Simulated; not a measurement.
# Ti6Al6Cl: geometry relaxation (part 1 of 2)

The run: geometry relaxation of Ti6Al6Cl (slab, 13 atoms in the cell). Method and program: DFT PBE, scalar-relativistic, plane waves, PAW, PAW set soft_1, no spin polarisation.

The structure derives from an entry of the Crystallography Open Database. The input holds or restrains some coordinates. Forces given for the steps count only the free coordinates. Figures and captions count atoms from 1; the log counts them from 0 in places.

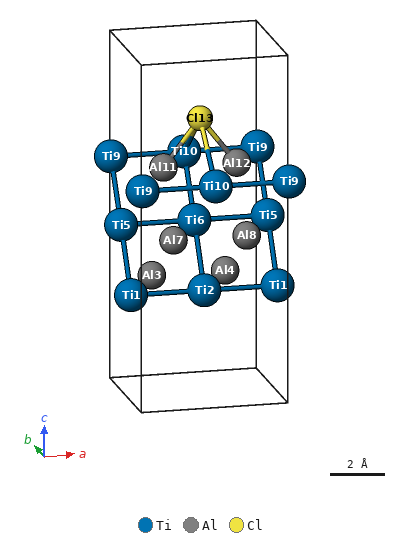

The starting structure (ball-and-stick view of the cell of the calculation, with the vacuum cut short, seen slightly off an axis; atoms are numbered from 1 in the order of the input). An atom can appear more than once, as a periodic image.

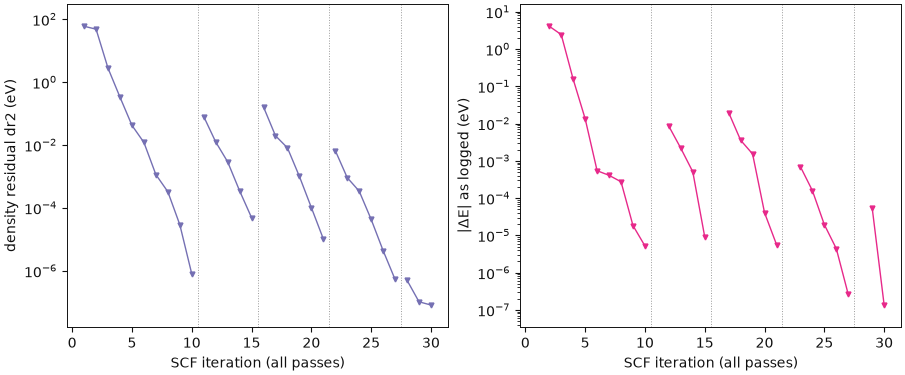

Convergence of the self-consistent field: density residual dr2 and size of the energy change against the SCF iteration. The dotted lines part the SCF passes of the relaxation: geometry steps, rejected trials and re-solves on a re-selected basis. The 5 passes take 3 to 10 iterations each, 30 in all.

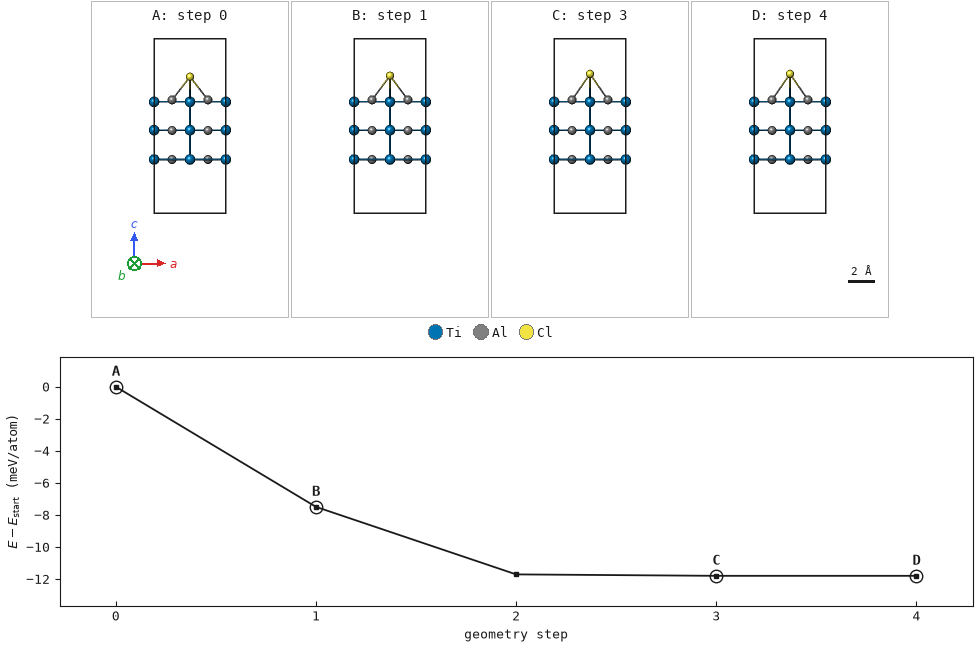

Frames of the restrained relaxation (ball-and-stick view of the cell of the calculation, with the vacuum cut short, along the b axis) above the curves, on which the letters mark them (the first geometry is step 0 here and step 1 in the log).

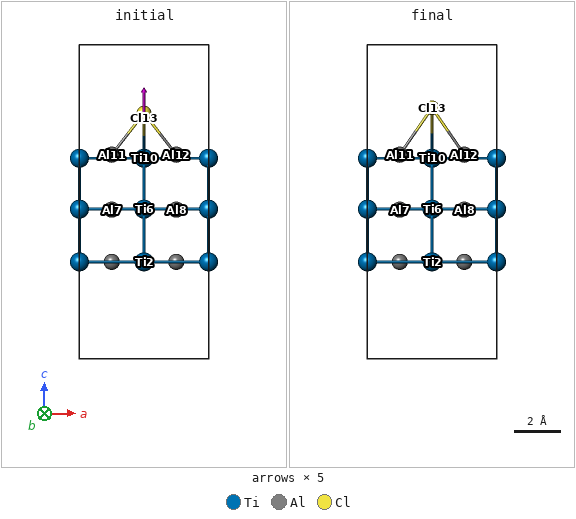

Before (left) and after (right) the restrained relaxation, at one scale (ball-and-stick view of the cell of the calculation, with the vacuum cut short, along the b axis). The pink arrows give the displacements, magnified 5 times. The largest move is that of Cl13, 0.23 Å. Ti and Al stay in place. The lattice vectors keep their values. Distances before and after: Al11–Cl13 2.300 → 2.486 Å, Ti10–Cl13 3.157 → 3.305 Å. Among the angles that change: Al11–Cl13–Al12 75.7° → 69.2°, Cl13–Ti10–Cl13 103.0° → 96.7°, Ti10–Cl13–Ti10 103.0° → 96.7°. After 4 geometry steps the energy has fallen by 11.8 meV per atom. The largest force component goes from 1.5 to 0.008 eV/Å. (Atoms are counted from 1 in the order of the input.)

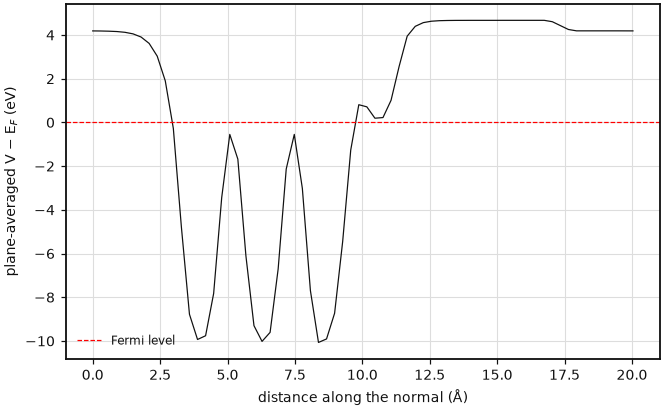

Plane average of the electrostatic potential energy of an electron across the cell, from the Fermi level. The vacuum level lies 4.67 eV above the Fermi level on the upper side and 4.19 eV on the lower.

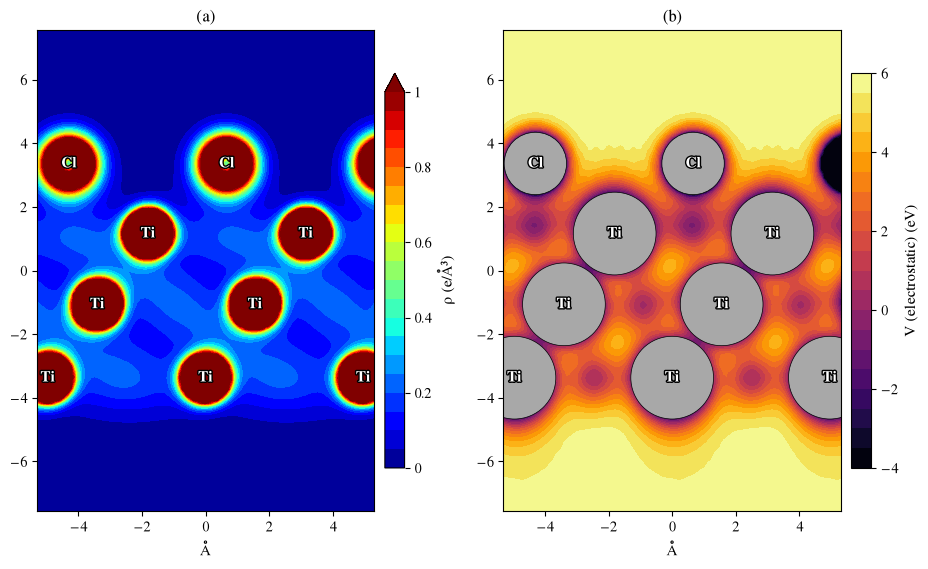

(a) valence charge density (pseudo); (b) electrostatic potential energy of an electron on the (100) plane of the calculation cell, a cut from vacuum to vacuum. Grey discs, where drawn, cover atomic cores. The section cuts through Ti and Cl sites. Ti–Ti (2.74 Å): the density is about 0.25 e/Å³ at the midpoint. Ti–Cl (3.33 Å): ρ at the midpoint is about 0.09 e/Å³, with its minimum of 0.08 e/Å³ about 1.5 Å from Ti. Ti–Ti (2.78 Å): ρ is about 0.24 e/Å³ halfway. The density dies away to nearly zero in the vacuum. In a PAW calculation such maps are meaningful between the atoms, not at the nuclei.

These pictures come from the run below.

**Input file**
```yaml
crystal:
  lattice:
    - [5.6437148484, 0.0, 0.0]
    - [0.0, 4.9580382204, 0.0]
    - [0.0, 0.0, 20.1871502218]
  atoms:
    - { symbol: Ti, position: [0.0, 0.32392942, 0.198145848] }
    - { symbol: Ti, position: [0.5, 0.32392942, 0.198145848] }
    - { symbol: Al, position: [0.25, 0.82392942, 0.198145848] }
    - { symbol: Al, position: [0.75, 0.82392942, 0.198145848] }
    - { symbol: Ti, position: [0.0, 0.6376472267, 0.31235486] }
    - { symbol: Ti, position: [0.5, 0.6376472267, 0.31235486] }
    - { symbol: Al, position: [0.25, 0.1401678715, 0.3113266791] }
    - { symbol: Al, position: [0.75, 0.1401678715, 0.3113266791] }
    - { symbol: Ti, position: [0.0, 0.9594831185, 0.4225709841] }
    - { symbol: Ti, position: [0.5, 0.9594831185, 0.4225709841] }
    - { symbol: Al, position: [0.25, 0.4565330409, 0.4303306869] }
    - { symbol: Al, position: [0.75, 0.4565330409, 0.4303306869] }
    - { symbol: Cl, position: [0.5, 0.4565330409, 0.5203338612] }
basis:
  ecutwfc: 420
kpoints:
  mp_grid: { grid: [5, 6, 1] }
hamiltonian:
  xc: pbe
  pseudopotentials: { kind: paw, paw: { folder: soft_1 } }
scf:
  occupations: { method: gaussian, width: 0.1 }
output:
  forces: true
  eigenvalues: true
  write_density: true
  write_potential: true
  elf: true
  volumetric_format: npy
relax:
  adjacent_minimum: "off"
  f_tol: 0.025
  max_steps: 16
  constraints:
    - { sites: [0, 1, 2, 3, 4, 5, 6, 7, 8, 9, 10, 11] }
    - { sites: [12], fix: xy }
efield:
  axis: 3
  dipole_correction: true
  ramp_width: 0.04
```

Run as:
```bash
dft run input.yaml --threads 4 --pin off --max-ram 12288MiB --backend cpu --events-out ev --progress --plain --runs-dir out
```

**What the program printed**
```
Engine: dft, x86_64-unknown-linux-gnu
Pseudopotentials: kind: paw
Pseudopotential: Ti, paw, valence charge 12, recommended cutoff 420 eV (normal), [file]
Pseudopotential: Al, paw, valence charge 3, recommended cutoff 420 eV (normal), [file]
Pseudopotential: Cl, paw, valence charge 7, recommended cutoff 420 eV (normal), [file]
Functional definition: PBE
  parameter kappa = 0.804
  parameter beta = 0.06672455060314922
  exchange = pbe_x(kappa = kappa, mu = beta*pi^2/3)
  correlation = pbe_c(beta = beta)
Crystal: 13 atoms, lattice volume = 564.872 Å³
Basis set: ecut = 420 eV, 11073 PW (Γ), exchange–correlation on 80×72×270 points (8 copies of the dense FFT grid, shifted against one another)
Bands: 62, of which v1, the nominal top of the filled ones, is band 49 counted from 1 (48 counted from 0)
Symmetry: 2 space group operations
Space group: Pm (ITA 6), of the structure as read, at distance tolerance 8.3e-5 Å
k-points: 12 of 30 (time reversal used)
Non-local potential: Ti, projectors of the file, l = 0: 3, l = 1: 2, l = 2: 3, l = 3: 1
Non-local potential: Al, projectors of the file, l = 0: 2, l = 1: 2, l = 2: 1
Non-local potential: Cl, projectors of the file, l = 0: 2, l = 1: 2, l = 2: 1
PAW form: soft (Blöchl's): semilocal exchange-correlation on the pseudo side does not see the compensation charge
PAW one-centre angular grid: Ti, 590 points (default); XC on 64 Gauss nodes
PAW one-centre angular grid: Al, 110 points (default); XC on 64 Gauss nodes
PAW one-centre angular grid: Cl, 110 points (default); XC on 64 Gauss nodes
Initial density: superposition of atomic densities (neutral atoms: chi_scale 0, normalization atom)
Initial wavefunctions: pseudopotential atomic-orbital guess
Functional: x = pbe(κ = 0.804, μ = 0.2195149727645171), c = pbe(β = 0.06672455060314922)
SCF iter   1: F=—  HF=-19309.458187 eV  |F-HF|=—  |Δ(HF+E_count)|=         —  Δρ=3.86e-2  dr2=5.94e1  ethr=3.10e-3  p=0.000 e·Å  D=2.20e-8 V/Å  ΔV_dip=-0.00 eV  dr2_dipole=9.00e-1  V_vac-E_F(+/−)=7.53/7.53 eV  ⟨swp⟩=9.1  Hψ=3896  notcnv=0
efield: sawtooth ramp at fractional position 0.8392 (placed from the atoms, in the widest stretch of the axis that holds none; the zero of the levels goes with the place), width 0.0400; the density the first Hamiltonian is built on has a dipole p = 0.000 e·Å; the dipole correction subtracts the counter field D = 2.20e-8 V/Å, which shifts the + side's vacuum level by -0.00 eV against the − side's; the planar-averaged density in the ramp window peaks in size at 1.2e-6 e/Å³
preconditioner: auto → LDOS  [metal: Δε(μ)=0.046 eV  Ē_g=4.518 eV  σ=0.100 eV  W_gap=0.25  n_scr=84 (ndim 8)  ℏωp=10.9 eV  f_vac=0.508  D(μ)=9.61/eV (n_scr^D=54)  β→1.0]
SCF iter   2: F=—  HF=-19305.374651 eV  |F-HF|=—  |Δ(HF+E_count)|=    4.08e0  Δρ=4.21e-2  dr2=4.79e1  ethr=3.10e-3  p=-0.014 e·Å  D=-4.35e-3 V/Å  ΔV_dip=0.09 eV  dr2_dipole=1.36e0  V_vac-E_F(+/−)=3.31/3.22 eV  ⟨swp⟩=4.2  Hψ=2026  notcnv=0  defer=52
SCF iter   3: F=—  HF=-19302.933702 eV  |F-HF|=—  |Δ(HF+E_count)|=    2.44e0  Δρ=9.57e-3  dr2=2.75e0  ethr=3.10e-3  p=0.039 e·Å  D=1.25e-2 V/Å  ΔV_dip=-0.25 eV  dr2_dipole=2.41e-1  V_vac-E_F(+/−)=4.87/5.12 eV  ⟨swp⟩=3.8  Hψ=1696  notcnv=0  defer=49
SCF iter   4: F=—  HF=-19302.779595 eV  |F-HF|=—  |Δ(HF+E_count)|=   1.54e-1  Δρ=3.56e-3  dr2=3.30e-1  ethr=2.84e-3  p=0.016 e·Å  D=5.14e-3 V/Å  ΔV_dip=-0.10 eV  dr2_dipole=4.12e-2  V_vac-E_F(+/−)=4.40/4.51 eV  ⟨swp⟩=2.0  Hψ=815  notcnv=0  defer=49
SCF iter   5: F=—  HF=-19302.766126 eV  |F-HF|=—  |Δ(HF+E_count)|=   1.35e-2  Δρ=2.33e-3  dr2=4.19e-2  ethr=3.40e-4  p=0.016 e·Å  D=5.22e-3 V/Å  ΔV_dip=-0.11 eV  dr2_dipole=2.75e-3  V_vac-E_F(+/−)=4.08/4.19 eV  ⟨swp⟩=2.0  Hψ=1180  notcnv=0  defer=59
SCF iter   6: F=—  HF=-19302.766668 eV  |F-HF|=—  |Δ(HF+E_count)|=   5.42e-4  Δρ=7.42e-4  dr2=1.20e-2  ethr=4.32e-5  p=0.014 e·Å  D=4.48e-3 V/Å  ΔV_dip=-0.09 eV  dr2_dipole=1.43e-3  V_vac-E_F(+/−)=4.07/4.16 eV  ⟨swp⟩=2.0  Hψ=964  notcnv=0  defer=59
SCF iter   7: F=—  HF=-19302.767076 eV  |F-HF|=—  |Δ(HF+E_count)|=   4.08e-4  Δρ=2.98e-4  dr2=1.14e-3  ethr=1.24e-5  p=0.017 e·Å  D=5.44e-3 V/Å  ΔV_dip=-0.11 eV  dr2_dipole=1.32e-4  V_vac-E_F(+/−)=4.07/4.18 eV  ⟨swp⟩=1.6  Hψ=737  notcnv=0  defer=56
SCF iter   8: F=—  HF=-19302.767350 eV  |F-HF|=—  |Δ(HF+E_count)|=   2.74e-4  Δρ=1.37e-4  dr2=3.25e-4  ethr=1.17e-6  p=0.019 e·Å  D=5.96e-3 V/Å  ΔV_dip=-0.12 eV  dr2_dipole=3.64e-6  V_vac-E_F(+/−)=4.08/4.20 eV  ⟨swp⟩=2.1  Hψ=986  notcnv=0  defer=56
SCF iter   9: F=—  HF=-19302.767368 eV  |F-HF|=—  |Δ(HF+E_count)|=   1.83e-5  Δρ=4.73e-5  dr2=2.92e-5  ethr=3.35e-7  p=0.019 e·Å  D=6.03e-3 V/Å  ΔV_dip=-0.12 eV  dr2_dipole=4.19e-7  V_vac-E_F(+/−)=4.07/4.19 eV  ⟨swp⟩=2.0  Hψ=761  notcnv=0  defer=56
SCF iter  10: F=-19302.767374 eV  HF=-19302.767373 eV  |F-HF|=1.02e-6  |Δ(HF+E_count)|=   5.20e-6  Δρ=1.31e-5  dr2=7.94e-7  ethr=1.61e-8  p=0.019 e·Å  D=6.09e-3 V/Å  ΔV_dip=-0.12 eV  dr2_dipole=3.79e-10  V_vac-E_F(+/−)=4.07/4.19 eV  ⟨swp⟩=27.8  Hψ=8716  notcnv=0
SCF 1 converged in 10 iterations: F = -19302.767374 eV  dr2 = 7.94e-7
  greatest PAW one-centre occupation: 0.999 electrons in one spin orbital (limit 2), on the Ti atom at site 0 (counted from 0), in its partial waves of l = 0
relax step   1: F+E_penalty+E_count = -19302.76737445 eV  Δ(F+E_penalty+E_count) = +0.000e0 eV  max|allowed force component| = 1.490e0 eV/Å  Δτ_max = 0.0000 Å  (10 SCF iters, dr2 threshold 1.56e-5 eV, accepted)
Initial density: handed on by an earlier stage of this run
Initial wavefunctions: those handed on with the density
iter 1 solved again at ethr=7.35e-5 eV; its pass at ethr=3.10e-3 eV (dr2=7.13e-2 eV) is discarded
SCF iter   1: F=—  HF=-19302.875966 eV  |F-HF|=—  |Δ(HF+E_count)|=         —  Δρ=1.70e-3  dr2=8.01e-2  ethr=7.35e-5  p=0.019 e·Å  D=6.09e-3 V/Å  ΔV_dip=-0.12 eV  dr2_dipole=3.16e-2  V_vac-E_F(+/−)=4.08/4.20 eV  ⟨swp⟩=1.7  Hψ=2144  notcnv=0  defer=49
efield: sawtooth ramp at fractional position 0.8392 (handed on by an earlier solve), width 0.0400; the density the first Hamiltonian is built on has a dipole p = 0.019 e·Å; the dipole correction subtracts the counter field D = 6.09e-3 V/Å, which shifts the + side's vacuum level by -0.12 eV against the − side's; the planar-averaged density in the ramp window peaks in size at 4.2e-6 e/Å³
preconditioner: auto → LDOS  [metal: Δε(μ)=0.011 eV  Ē_g=3.873 eV  σ=0.100 eV  W_gap=0.06  n_scr=84 (ndim 8)  ℏωp=10.7 eV  f_vac=0.527  D(μ)=14.43/eV (n_scr^D=92)  β→1.0]
SCF iter   2: F=—  HF=-19302.867503 eV  |F-HF|=—  |Δ(HF+E_count)|=   8.46e-3  Δρ=1.07e-3  dr2=1.25e-2  ethr=7.35e-5  p=-0.013 e·Å  D=-4.02e-3 V/Å  ΔV_dip=0.08 eV  dr2_dipole=1.62e-3  V_vac-E_F(+/−)=4.27/4.19 eV  ⟨swp⟩=2.3  Hψ=1008  notcnv=0  defer=49
SCF iter   3: F=—  HF=-19302.865333 eV  |F-HF|=—  |Δ(HF+E_count)|=   2.17e-3  Δρ=4.46e-4  dr2=2.91e-3  ethr=1.29e-5  p=-0.007 e·Å  D=-2.17e-3 V/Å  ΔV_dip=0.04 eV  dr2_dipole=1.31e-5  V_vac-E_F(+/−)=4.23/4.19 eV  ⟨swp⟩=3.0  Hψ=1208  notcnv=0  defer=49
SCF iter   4: F=—  HF=-19302.864825 eV  |F-HF|=—  |Δ(HF+E_count)|=   5.08e-4  Δρ=1.35e-4  dr2=3.48e-4  ethr=3.00e-6  p=-0.011 e·Å  D=-3.62e-3 V/Å  ΔV_dip=0.07 eV  dr2_dipole=2.27e-5  V_vac-E_F(+/−)=4.27/4.19 eV  ⟨swp⟩=2.2  Hψ=997  notcnv=0  defer=49
SCF iter   5: F=-19302.864801 eV  HF=-19302.864834 eV  |F-HF|=3.27e-5  |Δ(HF+E_count)|=   9.07e-6  Δρ=7.31e-5  dr2=4.88e-5  ethr=1.03e-7  p=-0.012 e·Å  D=-4.00e-3 V/Å  ΔV_dip=0.08 eV  dr2_dipole=2.25e-6  V_vac-E_F(+/−)=4.27/4.19 eV  ⟨swp⟩=23.2  Hψ=8121  notcnv=0
SCF 2 converged in 5 iterations: F = -19302.864801 eV  dr2 = 4.88e-5
  Residual-converged pass: ⟨swp⟩=1.0  Hψ=792  notcnv=0  max |occ|·‖R‖ = 7.0e-9 eV (tolerance 1.0e-8 eV)  dr2=4.88e-5  dr2_onsite=2.85e-6  max |Δocc| = 8.3e-11
relax step   2: F+E_penalty+E_count = -19302.86480137 eV  Δ(F+E_penalty+E_count) = -9.743e-2 eV  max|allowed force component| = 8.328e-1 eV/Å  Δτ_max = 0.0848 Å  (5 SCF iters, dr2 threshold 1.00e-4 eV, accepted)
SCF iter   1: F=—  HF=-19302.944336 eV  |F-HF|=—  |Δ(HF+E_count)|=         —  Δρ=2.36e-3  dr2=1.61e-1  ethr=1.68e-3  p=-0.012 e·Å  D=-4.00e-3 V/Å  ΔV_dip=0.08 eV  dr2_dipole=6.11e-2  V_vac-E_F(+/−)=4.28/4.20 eV  ⟨swp⟩=2.5  Hψ=1341  notcnv=0  defer=46
efield: sawtooth ramp at fractional position 0.8392 (handed on by an earlier solve), width 0.0400; the density the first Hamiltonian is built on has a dipole p = -0.012 e·Å; the dipole correction subtracts the counter field D = -4.00e-3 V/Å, which shifts the + side's vacuum level by +0.08 eV against the − side's; the planar-averaged density in the ramp window peaks in size at 3.9e-6 e/Å³
preconditioner: auto → LDOS  [metal: Δε(μ)=0.007 eV  Ē_g=3.817 eV  σ=0.100 eV  W_gap=0.04  n_scr=84 (ndim 8)  ℏωp=10.7 eV  f_vac=0.524  D(μ)=14.69/eV (n_scr^D=92)  β→1.0]
SCF iter   2: F=—  HF=-19302.924626 eV  |F-HF|=—  |Δ(HF+E_count)|=   1.97e-2  Δρ=1.44e-3  dr2=1.96e-2  ethr=1.66e-4  p=-0.060 e·Å  D=-1.94e-2 V/Å  ΔV_dip=0.39 eV  dr2_dipole=7.10e-4  V_vac-E_F(+/−)=4.58/4.19 eV  ⟨swp⟩=2.2  Hψ=1166  notcnv=0  defer=47
SCF iter   3: F=—  HF=-19302.921054 eV  |F-HF|=—  |Δ(HF+E_count)|=   3.57e-3  Δρ=7.62e-4  dr2=8.09e-3  ethr=2.02e-5  p=-0.054 e·Å  D=-1.73e-2 V/Å  ΔV_dip=0.35 eV  dr2_dipole=1.29e-5  V_vac-E_F(+/−)=4.54/4.19 eV  ⟨swp⟩=3.0  Hψ=1096  notcnv=0  defer=47
SCF iter   4: F=—  HF=-19302.919525 eV  |F-HF|=—  |Δ(HF+E_count)|=   1.53e-3  Δρ=2.26e-4  dr2=1.00e-3  ethr=8.34e-6  p=-0.061 e·Å  D=-1.95e-2 V/Å  ΔV_dip=0.39 eV  dr2_dipole=4.58e-5  V_vac-E_F(+/−)=4.59/4.19 eV  ⟨swp⟩=2.0  Hψ=995  notcnv=0  defer=47
SCF iter   5: F=—  HF=-19302.919565 eV  |F-HF|=—  |Δ(HF+E_count)|=   4.05e-5  Δρ=1.14e-4  dr2=1.02e-4  ethr=1.03e-6  p=-0.063 e·Å  D=-2.02e-2 V/Å  ΔV_dip=0.41 eV  dr2_dipole=3.36e-7  V_vac-E_F(+/−)=4.60/4.19 eV  ⟨swp⟩=2.1  Hψ=983  notcnv=0  defer=47
SCF iter   6: F=-19302.919562 eV  HF=-19302.919560 eV  |F-HF|=2.03e-6  |Δ(HF+E_count)|=   5.68e-6  Δρ=3.68e-5  dr2=1.03e-5  ethr=4.47e-8  p=-0.064 e·Å  D=-2.04e-2 V/Å  ΔV_dip=0.41 eV  dr2_dipole=1.26e-6  V_vac-E_F(+/−)=4.60/4.19 eV  ⟨swp⟩=23.1  Hψ=7957  notcnv=0
SCF 3 converged in 6 iterations: F = -19302.919562 eV  dr2 = 1.03e-5
relax step   3: F+E_penalty+E_count = -19302.91956165 eV  Δ(F+E_penalty+E_count) = -5.476e-2 eV  max|allowed force component| = 1.084e-1 eV/Å  Δτ_max = 0.1212 Å  (6 SCF iters, dr2 threshold 4.33e-5 eV, accepted)
```

Timing: the PBE relaxation behind this (13 atoms in its input) took 18 s on 4 threads of AMD EPYC 9R45 (Zen 5), with a peak memory of 1.3 GiB. The host was shared, and the program was a development build.
